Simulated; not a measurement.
## CaSe (Fm-3m): ε∞ against volume

The cell of CaSe (Fm-3m) is scaled evenly and the response computed anew at each volume, on one mesh.

Symmetry: Fm-3m, No. 225, cubic system. Conventional cell: a = 5.912 Å, b = 5.912 Å, c = 5.912 Å, α = 90.00°, β = 90.00°, γ = 90.00°. Se on site b has 6 Ca at 2.96 Å as nearest neighbours. Ca on site a is surrounded by 6 Se at 2.96 Å.

Method: PBEsol, independent particles, k-mesh 8×8×8 with interpolation inside its cells, Gaussian parameter 0.1 eV.

Launch of the response step: `dft run input.yaml --threads 4 --pin off --max-ram 8192MiB --backend cpu --events-out ev --progress --plain --runs-dir out`. The series took 34 s in all, on 4 threads of AMD EPYC 7B13 (Zen 3) (shared host).

| V/V₀ | V (Å³, primitive cell) | ε∞ |
| --- | --- | --- |
| 0.94 | 48.56 | ? |
| 0.96 | 49.59 | 6.438 |
| 0.98 | 50.63 | 6.375 |
| 1.00 | 51.66 | 6.319 |
| 1.02 | 52.69 | 6.268 |
| 1.04 | 53.73 | 6.223 |
| 1.06 | 54.76 | 6.183 |

For small changes the quantity should be close to linear in ln V.

Working, on the rows shown:

| x = ln(V/V₀) | y = ε∞ |
| --- | --- |
| -0.040822 | 6.438 |
| -0.0202027 | 6.375 |
| 0 | 6.319 |
| 0.0198026 | 6.268 |
| 0.0392207 | 6.223 |
| 0.0582689 | 6.183 |

Means: x̄ = 0.0093779, ȳ = 6.301. Σ(x − x̄)(y − ȳ) = -0.01768, Σ(x − x̄)² = 0.006873. Slope = -0.01768 / 0.006873 = -2.572; intercept = ȳ − slope · x̄ = 6.3251. The line misses the rows shown by at most 0.0079.

**Question.** What does the fit predict for the withheld row, and how well does it do?

**Answer.** At x = -0.061875 the line gives y = 6.4843. The run gave 6.509, so the extrapolation is off by 0.025, 8 % of the range in the table. Beyond its data the fit drifts from the curve.

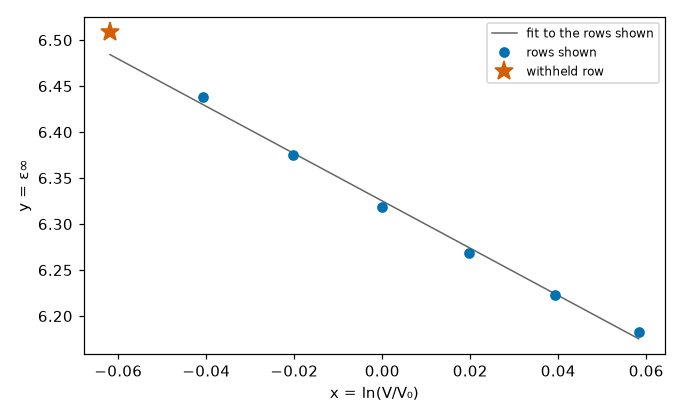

Between the rows on either side of x = 0 the slope is (6.268 − 6.375) / (0.019803 − (-0.020203)) = -2.675. So d ln ε∞/d ln V = -0.42 at V₀: ε∞ rises under slight compression. Fixed polarisabilities with Lorentz local fields (Clausius-Mossotti) would give −(ε − 1)(ε + 2)/3ε = -2.33, so the polarisability itself falls as the cell is compressed. The cell comes from an older database entry, whose edges can be off by a per cent or so. Excitons are left out and so are local fields; PBEsol gaps are as a rule too small. Spin-orbit coupling is left out.
